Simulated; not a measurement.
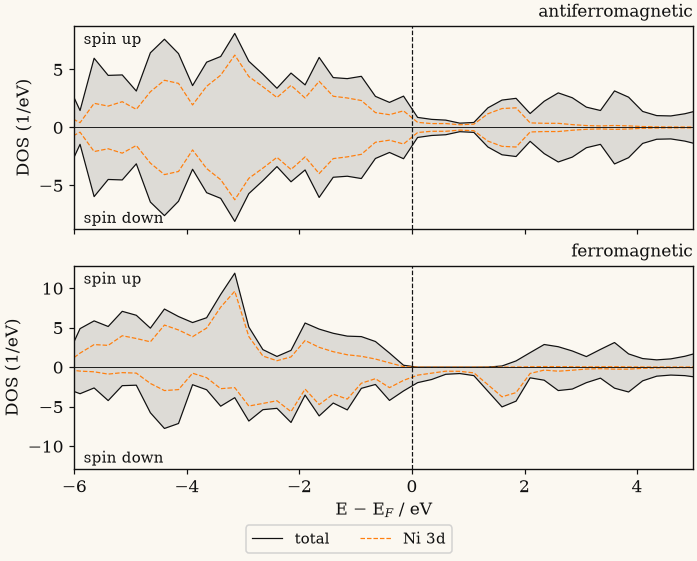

Spin-resolved densities of states of TlNi₂S₂, space group I4/mmm, 10 atoms in the cell, a database entry, rescaled, cell charge −1 e, in two magnetic states on the same cell (spin down negative; each from its own Fermi level). Method: DFT with r2SCAN, PAW plane waves, Ueff = 2.76 eV on Ni d, spin-polarised, 2×6×6 k mesh, Methfessel-Paxton smearing of 0.098 eV.

### How does the magnetic order change the electronic structure?

Antiferromagnetic: net moment 0.0 μB, local moments 5.2 μB in all, metal; ferromagnetic: net moment 5.0 μB, local moments 5.2 μB in all, half-metal.

### Which of these states is lowest in energy?

The two lowest lie within 1 meV an atom, the ferromagnetic one lower, which is too close to call at this level.

The cell carries a charge of -1 e on a uniform background. Spin-orbit coupling is left out, which matters for Tl.

Cost: of two timed runs behind this (inputs of 10 atoms), the shorter took 3.3 min of wall time and the longer 4.9 min, on 2 threads (processor not recorded). The program was a development build.
